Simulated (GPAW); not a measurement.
# Cu₂O: electron bands

Cu₂O in the cubic space group Pn3̄m, with a = 4.260 Å. These bands were computed with PBE in GPAW (a plane-wave cutoff of 600 eV). Dots are the computed points. Zero is the top of the valence band.

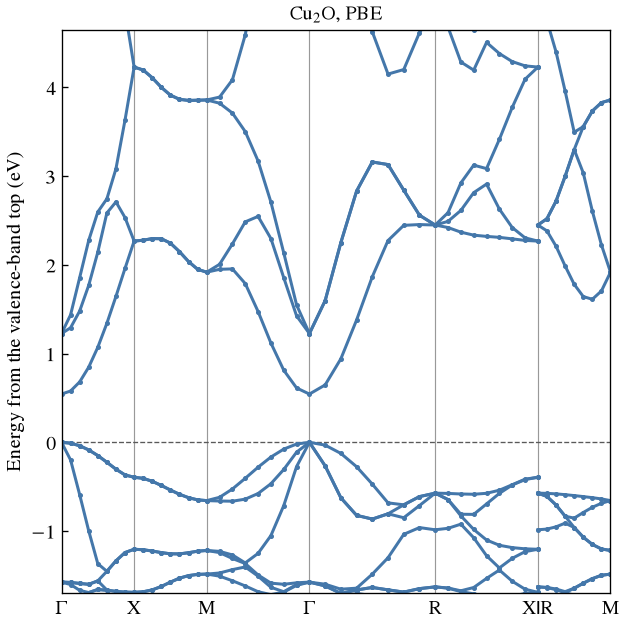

## Questions

1. Where on the path is the highest filled state?
2. Where is the bottom of the conduction band?
3. Is the gap on this path direct, and how large is it?

## Answers

1. At Γ.
2. At Γ.
3. Direct, 0.54 eV.

PBE as a rule gives too small a gap, so the measured one is probably larger.

Wall times in the study that this comes from, which may hold more runs than are used here (GPAW, PBE, Cu2O, 6 atoms, cutoff 600 eV), all on 4 MPI ranks of Arm Neoverse V2, shared host:

| run | k-mesh | wall time |
| --- | --- | --- |
| SCF | 6×6×6 | 16 s |
| bands | – | 19 s |

Each time is that of one step. Some steps read the files of earlier runs, which need not all be listed here.
